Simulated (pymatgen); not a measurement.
# Two forms of Na₂S told apart by their powder lines

Na₂S is shown here in two structures: cubic Fm3̄m with a = 6.547 Å, and orthorhombic Pnma with a = 6.707 Å, b = 4.120 Å and c = 8.025 Å. Both patterns are computed, not measured: kinematic X-ray intensities for Co Kα radiation (1.7903 Å) from 5° to 55°, with the atoms at rest and neutral spherical atoms. Lines under 1 % of the strongest are left out.

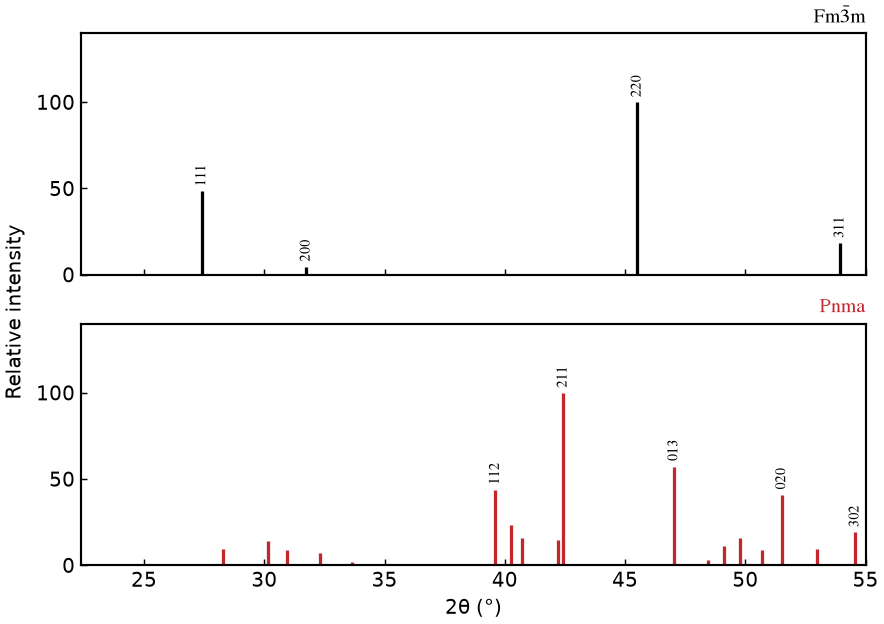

A line at 45.50° (100 %) points to Fm3̄m: Pnma has none within 0.6° of it. A line at 42.42° (100 %) points to Pnma: Fm3̄m has none within 0.6° of it. The Fm3̄m form takes 23.4 Å³ an atom, the Pnma form 18.5 Å³. The simulation doesn't tell which of the two is stable.

What the underlying runs cost (pymatgen, X-ray powder pattern, Na2S): 2 runs, 1.5 to 1.9 s each, on 1 thread of Arm Neoverse V1, shared host.
